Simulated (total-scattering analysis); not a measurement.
# G(r) of glassy 88SiO₂–12BaO (mol %)

2400 atoms of glassy 88SiO₂–12BaO (mol %) at 300 K were simulated by classical molecular dynamics, Morse and Coulomb pair potential with partial charges (Pedone, Malavasi, Menziani, Cormack and Segre, J. Phys. Chem. B 110, 11780 (2006)). The density is 2.80 g/cm³. All curves are averages over 8.0 ps. How it was made: 2400 atoms placed at random at 2.67 g/cm³, melted at 3500 K for 8 ps, cooled at 200 K/ps. So fast a quench leaves no time for crystals.

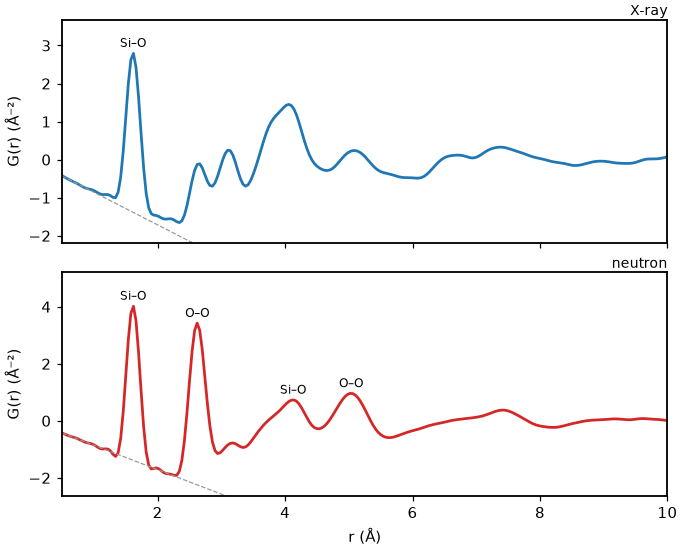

In the X-ray curve the peak at 1.61 Å comes mainly from Si–O pairs. In the neutron curve the peak at 1.61 Å comes mainly from Si–O pairs, that at 2.62 Å from O–O pairs, that at 4.12 Å from Si–O pairs and that at 5.04 Å from O–O pairs. X-rays bring out Ba–Si (14 % of their weight at Q = 0, 2 % for neutrons), neutrons O–O (52 % against 20 %). At small r no two atoms meet, and G(r) follows −4πρ₀r (dashed) with ρ₀ = 0.0682 atoms per Å³. Measured curves are checked by that slope. The curves include the broadening of a measurement up to Q = 25 Å⁻¹ with a Lorch window.

Run time: 3.9 min on 1 thread of Intel Xeon Platinum 8488C (Sapphire Rapids), shared host (LAMMPS, dynamics of 19632 steps in all, Ba99Si734O1567, 2400 atoms).
